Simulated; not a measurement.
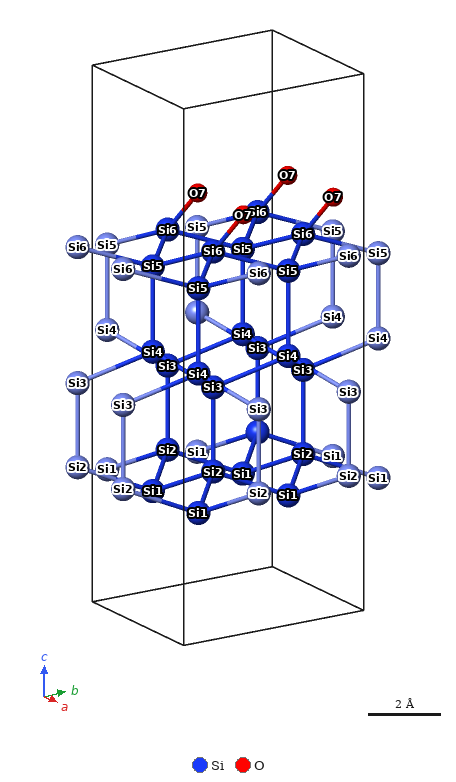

*The structure as given in the input (ball-and-stick view of the 2 × 2 repeat of the cell, with the vacuum cut short, seen slightly off an axis; neighbours outside the cell are drawn fainter; atoms are numbered from 1 in the order of the input). An atom can appear more than once, as a periodic image.*

# Geometry relaxation, with input and output: Si$_{6}$O (part 1 of 3)

- system: Si$_{6}$O (slab, 7 atoms in the cell)
- method: DFT PBE, scalar-relativistic, plane waves, PAW, spin-polarised

The structure derives from a Materials Project entry. The input holds or restrains some coordinates. Forces given for the steps count only the free coordinates. Figures and captions count atoms from 1; the log counts them from 0 in places.

Input file:
```yaml
crystal:
  lattice:
    - [3.8512806261, 0.0, 0.0]
    - [-1.9256403131, 3.3353068593, 0.0]
    - [0.0, 0.0, 22.5327139716]
  atoms:
    - { symbol: Si, position: [0.6666666667, 0.3333333333, 0.1775196723] }
    - { symbol: Si, position: [0.3333333333, 0.6666666667, 0.213073034] }
    - { symbol: Si, position: [0.3333333333, 0.6666666667, 0.3187592658] }
    - { symbol: Si, position: [0.6666666667, 0.3333333333, 0.3526875901] }
    - { symbol: Si, position: [0.6666666667, 0.3333333333, 0.4598337302] }
    - { symbol: Si, position: [0.3333333333, 0.6666666667, 0.4896309422] }
    - { symbol: O, position: [0.6666666667, 0.8333333333, 0.5411810635], spin: 2.0 }
basis:
  ecutwfc: 420
kpoints:
  mp_grid: { grid: [9, 9, 1] }
hamiltonian:
  xc: pbe
scf:
  occupations: { method: gaussian, width: 0.05 }
output:
  forces: true
  eigenvalues: true
  populations: true
  write_density: true
  write_potential: true
  elf: true
  volumetric_format: npy
magnetization:
  spin_polarized: true
relax:
  adjacent_minimum: "off"
  f_tol: 0.025
  max_steps: 16
  constraints: [{ sites: [0, 1, 2, 3, 4, 5] }, { sites: [6], fix: xy }]
efield:
  axis: 3
  dipole_correction: true
  ramp_width: 0.04
```

Hardware: 1 thread of AMD EPYC (Zen 5), 64 GiB of memory available, shared host.

Command:
```bash
dft run input.yaml --threads 1 --pin off --max-ram 3072MiB --backend cpu --events-out ev --progress --plain --runs-dir out
```

The program's output:
```
Engine: dft, x86_64-unknown-linux-gnu
Pseudopotentials: kind: paw
Pseudopotential: Si, paw, valence charge 4, recommended cutoff 420 eV (normal), Si.paw
Pseudopotential: O, paw, valence charge 6, recommended cutoff 420 eV (normal), O.paw
Functional definition: PBE
  parameter kappa = 0.804
  parameter beta = 0.06672455060314922
  exchange = pbe_x(kappa = kappa, mu = beta*pi^2/3)
  correlation = pbe_c(beta = beta)
Crystal: 7 atoms, lattice volume = 289.437 Å³
Basis set: ecut = 420 eV, 5667 PW (Γ), exchange–correlation on 54×54×320 points (8 copies of the dense FFT grid, shifted against one another)
Bands: 23, of which v1, the nominal top of the filled ones, is band 15 counted from 1 (14 counted from 0)
Symmetry: 2 space group operations
k-points: 25 of 81 (time reversal used)
Non-local potential: Si, projectors of the file, l = 0: 2, l = 1: 2, l = 2: 2
Non-local potential: O, projectors of the file, l = 0: 2, l = 1: 2, l = 2: 1
PAW form: soft (Blöchl's): semilocal exchange-correlation on the pseudo side does not see the compensation charge
PAW one-centre angular grid: Si, 110 points (default); XC on 64 Gauss nodes
PAW one-centre angular grid: O, 110 points (default); XC on 64 Gauss nodes
Initial density: superposition of atomic densities (neutral atoms: chi_scale 0, normalization atom)
Starting moments: Σ|m| = 2 μB on 1 of 7 sites
Initial wavefunctions: pseudopotential atomic-orbital guess
Functional: x = pbe(κ = 0.804, μ = 0.2195149727645171), c = pbe(β = 0.06672455060314922)
SCF iter   1: F=—  HF=-4380.734083 eV  |F-HF|=—  |Δ(HF+E_count)|=         —  Δρ=5.89e-2 (↑1.85e-2 ↓5.89e-2)  dr2=3.08e1  dr2_m=2.69e0  M=0.039 μB ∫|m|=0.412 μB  β_m=0.30  ethr=3.10e-3  p=0.000 e·Å  D=6.62e-7 V/Å  ΔV_dip=-0.00 eV  dr2_dipole=1.48e1  V_vac-E_F(+/−)=6.57/6.57 eV  ⟨swp⟩=10.4  Hψ=8461  notcnv=0  defer=2
efield: sawtooth ramp at fractional position 0.8394 (placed from the atoms, in the widest stretch of the axis that holds none; the zero of the levels goes with the place), width 0.0400; the density the first Hamiltonian is built on has a dipole p = 0.000 e·Å; the dipole correction subtracts the counter field D = 6.62e-7 V/Å, which shifts the + side's vacuum level by -0.00 eV against the − side's; the planar-averaged density in the ramp window peaks in size at 1.1e-6 e/Å³
preconditioner: auto → LDOS  [metal: Δε(μ)=0.020 eV  Ē_g=8.246 eV  σ=0.050 eV  W_gap=0.22  n_scr=12 (ndim 8)  ℏωp=11.5 eV  f_vac=0.477  D(μ)=1.20/eV (n_scr^D=6)]
spin=Collinear: LDOS preconditioning applied to the charge; magnetization (m = ρ↑ − ρ↓) channel mixes plain (no charge-response kernel on spin).
SCF iter   2: F=—  HF=-4378.757387 eV  |F-HF|=—  |Δ(HF+E_count)|=    1.98e0  Δρ=2.82e-2 (↑1.67e-2 ↓2.82e-2)  dr2=4.99e0  dr2_m=9.94e-1  M=0.311 μB ∫|m|=0.541 μB  β_m=0.30  ethr=3.10e-3  p=-0.120 e·Å  D=-7.53e-2 V/Å  ΔV_dip=1.70 eV  dr2_dipole=2.31e0  V_vac-E_F(+/−)=7.52/5.82 eV  ⟨swp⟩=3.0  Hψ=2776  notcnv=0  defer=113  κ⁻¹=1.0e0(r=1)
SCF iter   3: F=—  HF=-4378.800237 eV  |F-HF|=—  |Δ(HF+E_count)|=   4.28e-2  Δρ=1.88e-2 (↑1.88e-2 ↓1.01e-2)  dr2=9.37e0  dr2_m=1.71e-1  M=0.949 μB ∫|m|=1.053 μB  β_m=0.30  ethr=3.10e-3  p=-0.202 e·Å  D=-1.26e-1 V/Å  ΔV_dip=2.84 eV  dr2_dipole=4.89e0  V_vac-E_F(+/−)=7.88/5.04 eV  ⟨swp⟩=2.8  Hψ=2436  notcnv=0  defer=108  κ⁻¹=6.8e-3(r=2)
SCF iter   4: F=—  HF=-4378.682207 eV  |F-HF|=—  |Δ(HF+E_count)|=   1.18e-1  Δρ=1.38e-2 (↑1.38e-2 ↓8.80e-3)  dr2=1.10e0  dr2_m=2.42e-1  M=0.599 μB ∫|m|=0.729 μB  β_m=0.30  ethr=3.10e-3  p=-0.174 e·Å  D=-1.09e-1 V/Å  ΔV_dip=2.45 eV  dr2_dipole=2.95e-1  V_vac-E_F(+/−)=7.76/5.31 eV  ⟨swp⟩=1.6  Hψ=1246  notcnv=0  defer=106  κ⁻¹=6.0e-4(r=3)
SCF iter   5: F=—  HF=-4378.676429 eV  |F-HF|=—  |Δ(HF+E_count)|=   5.78e-3  Δρ=1.01e-2 (↑1.01e-2 ↓6.25e-3)  dr2=2.26e-1  dr2_m=1.71e-1  M=0.514 μB ∫|m|=0.638 μB  β_m=0.30  ethr=3.10e-3  p=-0.182 e·Å  D=-1.14e-1 V/Å  ΔV_dip=2.56 eV  dr2_dipole=4.20e-2  V_vac-E_F(+/−)=7.60/5.04 eV  ⟨swp⟩=1.2  Hψ=1437  notcnv=0  defer=101  κ⁻¹=2.1e-4(r=4)
SCF iter   6: F=—  HF=-4378.713754 eV  |F-HF|=—  |Δ(HF+E_count)|=   3.73e-2  Δρ=9.12e-3 (↑6.43e-3 ↓9.12e-3)  dr2=3.69e-1  dr2_m=1.55e-1  M=0.390 μB ∫|m|=0.510 μB  β_m=0.30  ethr=7.52e-4  p=-0.173 e·Å  D=-1.08e-1 V/Å  ΔV_dip=2.43 eV  dr2_dipole=2.32e-1  V_vac-E_F(+/−)=7.46/5.03 eV  ⟨swp⟩=2.1  Hψ=1362  notcnv=0  defer=113  κ⁻¹=1.8e-5(r=5)
SCF iter   7: F=—  HF=-4378.737117 eV  |F-HF|=—  |Δ(HF+E_count)|=   2.34e-2  Δρ=5.96e-3 (↑5.72e-3 ↓5.96e-3)  dr2=2.28e-2  dr2_m=8.90e-2  M=0.412 μB ∫|m|=0.506 μB  β_m=0.30  ethr=7.52e-4  p=-0.182 e·Å  D=-1.14e-1 V/Å  ΔV_dip=2.56 eV  dr2_dipole=1.26e-2  V_vac-E_F(+/−)=7.42/4.87 eV  ⟨swp⟩=2.0  Hψ=1387  notcnv=0  defer=113  κ⁻¹=5.4e-6(r=6)
SCF iter   8: F=—  HF=-4378.757357 eV  |F-HF|=—  |Δ(HF+E_count)|=   2.02e-2  Δρ=6.07e-3 (↑3.99e-3 ↓6.07e-3)  dr2=1.23e-1  dr2_m=6.53e-2  M=0.378 μB ∫|m|=0.459 μB  β_m=0.30  ethr=7.60e-5  p=-0.182 e·Å  D=-1.14e-1 V/Å  ΔV_dip=2.56 eV  dr2_dipole=8.24e-2  V_vac-E_F(+/−)=7.40/4.84 eV  ⟨swp⟩=1.7  Hψ=1630  notcnv=0  defer=116  κ⁻¹=1.9e-6(r=7)
SCF iter   9: F=—  HF=-4378.765594 eV  |F-HF|=—  |Δ(HF+E_count)|=   8.24e-3  Δρ=4.28e-3 (↑3.46e-3 ↓4.28e-3)  dr2=1.73e-2  dr2_m=3.92e-2  M=0.383 μB ∫|m|=0.449 μB  β_m=0.30  ethr=7.60e-5  p=-0.196 e·Å  D=-1.23e-1 V/Å  ΔV_dip=2.77 eV  dr2_dipole=1.02e-2  V_vac-E_F(+/−)=7.49/4.73 eV  ⟨swp⟩=2.3  Hψ=1604  notcnv=0  defer=116  κ⁻¹=5.3e-7(r=8)
SCF iter  10: F=—  HF=-4378.773076 eV  |F-HF|=—  |Δ(HF+E_count)|=   7.48e-3  Δρ=3.84e-3 (↑2.65e-3 ↓3.84e-3)  dr2=2.62e-2  dr2_m=2.76e-2  M=0.376 μB ∫|m|=0.432 μB  β_m=1.20  ethr=5.77e-5  p=-0.197 e·Å  D=-1.23e-1 V/Å  ΔV_dip=2.77 eV  dr2_dipole=1.55e-2  V_vac-E_F(+/−)=7.49/4.72 eV  ⟨swp⟩=1.1  Hψ=1087  notcnv=0  defer=116
Mixer restart at iter 10: flushing history
spin-set hold released at iteration 10 (site moments contracting): the magnetisation degrees of freedom join the quasi-Newton model from the next iteration; the mixer history was flushed
SCF iter  11: F=—  HF=-4378.782764 eV  |F-HF|=—  |Δ(HF+E_count)|=   9.69e-3  Δρ=1.67e-3 (↑4.51e-4 ↓1.67e-3)  dr2=4.73e-2  dr2_m=2.25e-3  M=0.380 μB ∫|m|=0.412 μB  β_m=0.36  ethr=5.77e-5  p=-0.198 e·Å  D=-1.24e-1 V/Å  ΔV_dip=2.79 eV  dr2_dipole=2.94e-2  V_vac-E_F(+/−)=7.52/4.72 eV  ⟨swp⟩=2.0  Hψ=1730  notcnv=0  defer=116
density mixer auto → msr1: a metal under ldos (density of states about μ 0.98 of a free-electron gas's, 12 screened modes)
SCF iter  12: F=—  HF=-4378.786705 eV  |F-HF|=—  |Δ(HF+E_count)|=   3.94e-3  Δρ=1.75e-3 (↑6.65e-4 ↓1.75e-3)  dr2=2.59e-2  dr2_m=3.61e-3  M=0.393 μB ∫|m|=0.423 μB  β_m=0.67  ethr=5.77e-5  p=-0.200 e·Å  D=-1.25e-1 V/Å  ΔV_dip=2.82 eV  dr2_dipole=1.59e-2  V_vac-E_F(+/−)=7.54/4.72 eV  ⟨swp⟩=1.0  Hψ=1067  notcnv=0  defer=116
SCF iter  13: F=—  HF=-4378.802968 eV  |F-HF|=—  |Δ(HF+E_count)|=   1.63e-2  Δρ=1.13e-3 (↑8.28e-4 ↓1.13e-3)  dr2=5.04e-3  dr2_m=2.40e-3  M=0.507 μB ∫|m|=0.517 μB  β_m=0.84  ethr=5.77e-5  p=-0.208 e·Å  D=-1.30e-1 V/Å  ΔV_dip=2.93 eV  dr2_dipole=3.04e-3  V_vac-E_F(+/−)=7.63/4.70 eV  ⟨swp⟩=2.0  Hψ=1927  notcnv=0  defer=116
SCF iter  14: F=—  HF=-4378.829970 eV  |F-HF|=—  |Δ(HF+E_count)|=   2.70e-2  Δρ=9.12e-4 (↑6.51e-4 ↓9.12e-4)  dr2=1.56e-2  dr2_m=1.42e-3  M=0.671 μB ∫|m|=0.696 μB  β_m=0.92  ethr=1.68e-5  p=-0.212 e·Å  D=-1.33e-1 V/Å  ΔV_dip=2.99 eV  dr2_dipole=8.80e-3  V_vac-E_F(+/−)=7.68/4.69 eV  ⟨swp⟩=3.3  Hψ=2695  notcnv=0  defer=121  recentre
SCF iter  15: F=—  HF=-4378.830137 eV  |F-HF|=—  |Δ(HF+E_count)|=   1.67e-4  Δρ=7.67e-4 (↑6.60e-4 ↓7.67e-4)  dr2=2.75e-3  dr2_m=1.26e-3  M=0.698 μB ∫|m|=0.718 μB  β_m=0.96  ethr=1.68e-5  p=-0.214 e·Å  D=-1.34e-1 V/Å  ΔV_dip=3.01 eV  dr2_dipole=1.42e-3  V_vac-E_F(+/−)=7.68/4.67 eV  ⟨swp⟩=1.6  Hψ=1395  notcnv=0  defer=121
SCF iter  16: F=—  HF=-4378.830547 eV  |F-HF|=—  |Δ(HF+E_count)|=   4.10e-4  Δρ=9.78e-4 (↑9.78e-4 ↓8.81e-4)  dr2=1.93e-2  dr2_m=1.73e-3  M=0.745 μB ∫|m|=0.818 μB  β_m=0.71  ethr=9.17e-6  p=-0.220 e·Å  D=-1.37e-1 V/Å  ΔV_dip=3.09 eV  dr2_dipole=1.02e-2  V_vac-E_F(+/−)=7.73/4.64 eV  ⟨swp⟩=3.2  Hψ=2885  notcnv=0  defer=121  recentre
SCF iter  17: F=—  HF=-4378.835601 eV  |F-HF|=—  |Δ(HF+E_count)|=   5.05e-3  Δρ=5.09e-4 (↑5.09e-4 ↓4.49e-4)  dr2=6.39e-3  dr2_m=4.40e-4  M=0.719 μB ∫|m|=0.787 μB  β_m=0.74  ethr=9.17e-6  p=-0.218 e·Å  D=-1.36e-1 V/Å  ΔV_dip=3.07 eV  dr2_dipole=3.74e-3  V_vac-E_F(+/−)=7.72/4.64 eV  ⟨swp⟩=2.2  Hψ=1886  notcnv=0  defer=119
SCF iter  18: F=—  HF=-4378.836431 eV  |F-HF|=—  |Δ(HF+E_count)|=   8.29e-4  Δρ=3.80e-4 (↑3.80e-4 ↓3.05e-4)  dr2=2.86e-3  dr2_m=2.27e-4  M=0.704 μB ∫|m|=0.780 μB  β_m=0.70  ethr=9.17e-6  p=-0.217 e·Å  D=-1.36e-1 V/Å  ΔV_dip=3.06 eV  dr2_dipole=1.56e-3  V_vac-E_F(+/−)=7.71/4.65 eV  ⟨swp⟩=1.0  Hψ=1048  notcnv=0  defer=119
SCF iter  19: F=—  HF=-4378.837068 eV  |F-HF|=—  |Δ(HF+E_count)|=   6.38e-4  Δρ=1.52e-4 (↑1.52e-4 ↓1.31e-4)  dr2=2.54e-4  dr2_m=4.04e-5  M=0.680 μB ∫|m|=0.776 μB  β_m=0.69  ethr=9.17e-6  p=-0.216 e·Å  D=-1.35e-1 V/Å  ΔV_dip=3.05 eV  dr2_dipole=1.19e-4  V_vac-E_F(+/−)=7.70/4.65 eV  ⟨swp⟩=1.6  Hψ=1288  notcnv=0  defer=119
SCF iter  20: F=—  HF=-4378.837032 eV  |F-HF|=—  |Δ(HF+E_count)|=   3.64e-5  Δρ=1.67e-4 (↑1.67e-4 ↓1.67e-4)  dr2=7.89e-4  dr2_m=5.95e-5  M=0.664 μB ∫|m|=0.755 μB  β_m=0.69  ethr=8.46e-7  p=-0.215 e·Å  D=-1.34e-1 V/Å  ΔV_dip=3.03 eV  dr2_dipole=4.69e-4  V_vac-E_F(+/−)=7.69/4.66 eV  ⟨swp⟩=3.5  Hψ=2464  notcnv=0  defer=119
SCF iter  21: F=—  HF=-4378.837231 eV  |F-HF|=—  |Δ(HF+E_count)|=   1.99e-4  Δρ=4.03e-5 (↑2.43e-5 ↓4.03e-5)  dr2=3.46e-5  dr2_m=2.30e-6  M=0.674 μB ∫|m|=0.760 μB  β_m=0.79  ethr=8.46e-7  p=-0.216 e·Å  D=-1.35e-1 V/Å  ΔV_dip=3.04 eV  dr2_dipole=1.79e-5  V_vac-E_F(+/−)=7.69/4.66 eV  ⟨swp⟩=2.3  Hψ=1705  notcnv=0  defer=119
SCF iter  22: F=—  HF=-4378.837241 eV  |F-HF|=—  |Δ(HF+E_count)|=   9.61e-6  Δρ=2.25e-5 (↑1.29e-5 ↓2.25e-5)  dr2=5.18e-6  dr2_m=7.79e-7  M=0.674 μB ∫|m|=0.763 μB  β_m=0.83  ethr=5.21e-8  p=-0.216 e·Å  D=-1.35e-1 V/Å  ΔV_dip=3.04 eV  dr2_dipole=2.59e-6  V_vac-E_F(+/−)=7.69/4.65 eV  ⟨swp⟩=21.7  Hψ=13368  notcnv=0
SCF iter  23: F=—  HF=-4378.837244 eV  |F-HF|=—  |Δ(HF+E_count)|=   3.64e-6  Δρ=4.19e-6 (↑4.15e-6 ↓4.19e-6)  dr2=1.29e-7  dr2_m=3.76e-8  M=0.672 μB ∫|m|=0.767 μB  β_m=0.78  ethr=1.73e-8  p=-0.216 e·Å  D=-1.35e-1 V/Å  ΔV_dip=3.04 eV  dr2_dipole=4.54e-8  V_vac-E_F(+/−)=7.69/4.65 eV  ⟨swp⟩=14.7  Hψ=10701  notcnv=0
SCF iter  24: F=-4378.837245 eV  HF=-4378.837245 eV  |F-HF|=6.83e-9  |Δ(HF+E_count)|=   1.20e-7  Δρ=1.47e-6 (↑1.23e-6 ↓1.47e-6)  dr2=2.55e-9  dr2_m=4.64e-9  M=0.672 μB ∫|m|=0.766 μB  ethr=4.29e-10  p=-0.216 e·Å  D=-1.35e-1 V/Å  ΔV_dip=3.04 eV  dr2_dipole=9.19e-11  V_vac-E_F(+/−)=7.69/4.65 eV  ⟨swp⟩=11.3  Hψ=8350  notcnv=0
SCF 1 converged in 24 iterations: F = -4378.837245 eV  dr2 = 2.55e-9
  greatest PAW one-centre occupation: 0.879 electrons in one spin orbital (limit 2), on the O atom at site 6 (counted from 0), in its partial waves of l = 0
relax step   1: F+E_penalty+E_count = -4378.83724455 eV  Δ(F+E_penalty+E_count) = +0.000e0 eV  max|allowed force component| = 2.193e-1 eV/Å  Δτ_max = 0.0000 Å  (24 SCF iters, dr2 threshold 1.56e-5 eV, accepted)
Initial density: handed on by an earlier stage of this run
Starting moments: Σ|m| = 2 μB on 1 of 7 sites; this step starts from the density that it was given
Initial wavefunctions: those handed on with the density
iter 1 solved again at ethr=6.59e-7 eV; its pass at ethr=3.10e-3 eV (dr2=1.98e-4 eV) is discarded
SCF iter   1: F=—  HF=-4378.837919 eV  |F-HF|=—  |Δ(HF+E_count)|=         —  Δρ=3.95e-4 (↑3.24e-4 ↓3.95e-4)  dr2=1.91e-4  dr2_m=2.92e-4  M=0.672 μB ∫|m|=0.766 μB  β_m=1.20  ethr=6.59e-7  p=-0.216 e·Å  D=-1.35e-1 V/Å  ΔV_dip=3.04 eV  dr2_dipole=5.10e-7  V_vac-E_F(+/−)=7.69/4.65 eV  ⟨swp⟩=2.1  Hψ=3903  notcnv=0  defer=1
efield: sawtooth ramp at fractional position 0.8394 (handed on by an earlier solve), width 0.0400; the density the first Hamiltonian is built on has a dipole p = -0.216 e·Å; the dipole correction subtracts the counter field D = -1.35e-1 V/Å, which shifts the + side's vacuum level by +3.04 eV against the − side's; the planar-averaged density in the ramp window peaks in size at 1.6e-6 e/Å³
preconditioner: auto → LDOS  [metal: Δε(μ)=0.017 eV  Ē_g=7.528 eV  σ=0.050 eV  W_gap=0.18  n_scr=12 (ndim 8)  ℏωp=11.5 eV  f_vac=0.491  D(μ)=2.83/eV (n_scr^D=8)]
spin=Collinear: LDOS preconditioning applied to the charge; magnetization (m = ρ↑ − ρ↓) channel mixes plain (no charge-response kernel on spin).
SCF iter   2: F=—  HF=-4378.838097 eV  |F-HF|=—  |Δ(HF+E_count)|=   1.78e-4  Δρ=1.04e-4 (↑1.04e-4 ↓8.54e-5)  dr2=7.96e-5  dr2_m=1.00e-6  M=0.671 μB ∫|m|=0.766 μB  β_m=0.30  ethr=6.36e-7  p=-0.216 e·Å  D=-1.35e-1 V/Å  ΔV_dip=3.04 eV  dr2_dipole=7.03e-10  V_vac-E_F(+/−)=7.70/4.65 eV  ⟨swp⟩=2.0  Hψ=1763  notcnv=0  defer=1
density mixer auto → msr1: a metal under ldos (density of states about μ 0.93 of a free-electron gas's, 12 screened modes)
SCF iter   3: F=—  HF=-4378.838081 eV  |F-HF|=—  |Δ(HF+E_count)|=   1.61e-5  Δρ=7.29e-5 (↑7.29e-5 ↓5.71e-5)  dr2=3.31e-5  dr2_m=1.71e-6  M=0.671 μB ∫|m|=0.766 μB  β_m=0.57  ethr=2.65e-7  p=-0.216 e·Å  D=-1.35e-1 V/Å  ΔV_dip=3.05 eV  dr2_dipole=4.32e-8  V_vac-E_F(+/−)=7.70/4.65 eV  ⟨swp⟩=1.0  Hψ=1034  notcnv=0  defer=1
iter 4 did not close the SCF: its close was put off for a magnetic moment that had not settled (scf_convergence_deferred on its scf_iter line)
SCF iter   4: F=-4378.838078 eV  HF=-4378.838076 eV  |F-HF|=2.00e-6  |Δ(HF+E_count)|=   5.37e-6  Δρ=1.45e-5 (↑1.45e-5 ↓1.04e-5)  dr2=1.65e-6  dr2_m=2.93e-8  M=0.671 μB ∫|m|=0.766 μB  β_m=0.79  ethr=1.00e-8  p=-0.217 e·Å  D=-1.36e-1 V/Å  ΔV_dip=3.06 eV  dr2_dipole=2.46e-8  V_vac-E_F(+/−)=7.71/4.65 eV  ⟨swp⟩=15.4  Hψ=11219  notcnv=0
iter 5 did not close the SCF: its close was put off for a magnetic moment that had not settled (scf_convergence_deferred on its scf_iter line)
SCF iter   5: F=-4378.838078 eV  HF=-4378.838078 eV  |F-HF|=2.00e-7  |Δ(HF+E_count)|=   2.56e-6  Δρ=4.69e-6 (↑4.69e-6 ↓2.77e-6)  dr2=1.98e-7  dr2_m=8.02e-9  M=0.671 μB ∫|m|=0.767 μB  β_m=0.81  ethr=5.49e-9  p=-0.217 e·Å  D=-1.36e-1 V/Å  ΔV_dip=3.06 eV  dr2_dipole=3.62e-8  V_vac-E_F(+/−)=7.71/4.65 eV  ⟨swp⟩=11.1  Hψ=9086  notcnv=0
SCF iter   6: F=-4378.838078 eV  HF=-4378.838078 eV  |F-HF|=5.58e-8  |Δ(HF+E_count)|=   2.73e-7  Δρ=2.82e-6 (↑2.82e-6 ↓1.08e-6)  dr2=6.66e-8  dr2_m=4.40e-9  M=0.670 μB ∫|m|=0.767 μB  ethr=6.61e-10  p=-0.217 e·Å  D=-1.36e-1 V/Å  ΔV_dip=3.06 eV  dr2_dipole=7.26e-9  V_vac-E_F(+/−)=7.71/4.65 eV  ⟨swp⟩=9.1  Hψ=7899  notcnv=0
SCF 2 converged in 6 iterations: F = -4378.838078 eV  dr2 = 6.66e-8
relax step   2: F+E_penalty+E_count = -4378.83807839 eV  Δ(F+E_penalty+E_count) = -8.338e-4 eV  max|allowed force component| = 1.250e-1 eV/Å  Δτ_max = 0.0048 Å  (6 SCF iters, dr2 threshold 3.01e-6 eV, accepted)
```

Time and hardware: the PBE relaxation behind this (7 atoms in its input) took 68 s on one thread of AMD EPYC 9R45 (Zen 5). The machine was shared, and the program was a development build.
